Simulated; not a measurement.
# Which axis? Three views of GeP

GeP, orthorhombic, space group Pmm2 (No. 25); a = 3.658 Å, b = 7.218 Å and c = 6.256 Å. The picture shows the structure after relaxing cell and atoms with PBEsol.

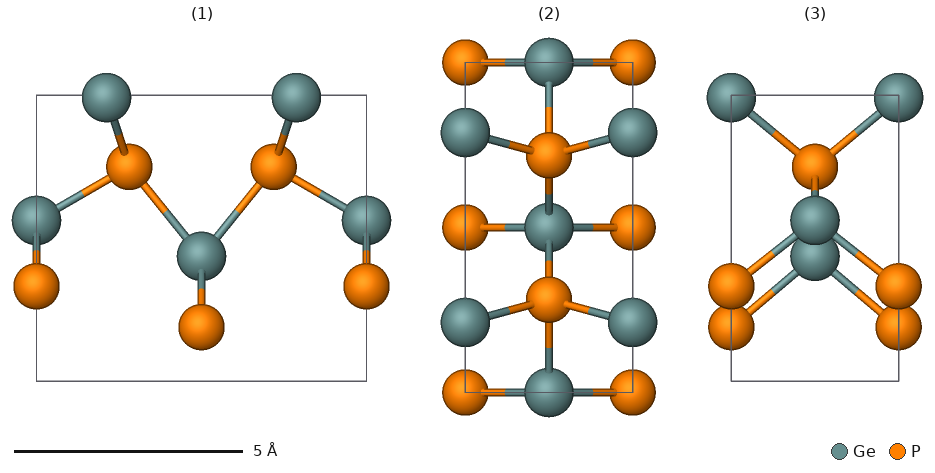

**Panel (1) looks down which axis?** Down a: its outline is spanned by b and c (7.22 by 6.26 Å), which the scale bar confirms.

**Panel (2) looks down which axis?** Down c: its outline is spanned by a and b (3.66 by 7.22 Å), which the scale bar confirms.

**Panel (3) looks down which axis?** Down b: its outline is spanned by a and c (3.66 by 6.26 Å), which the scale bar confirms.

Atoms that lie behind one another merge in such a view: the 15 balls drawn show at 10 places down a, 9 places down b and 15 places down c.

The structure is taken as given: this run doesn't tell whether it is the form that the compound takes at room conditions.

Run time: 48 s on 4 threads of Arm Neoverse V2, shared host (cell relaxation, PBEsol, GeP, 8 atoms, k-mesh 10×6×6, cutoff 420 eV).
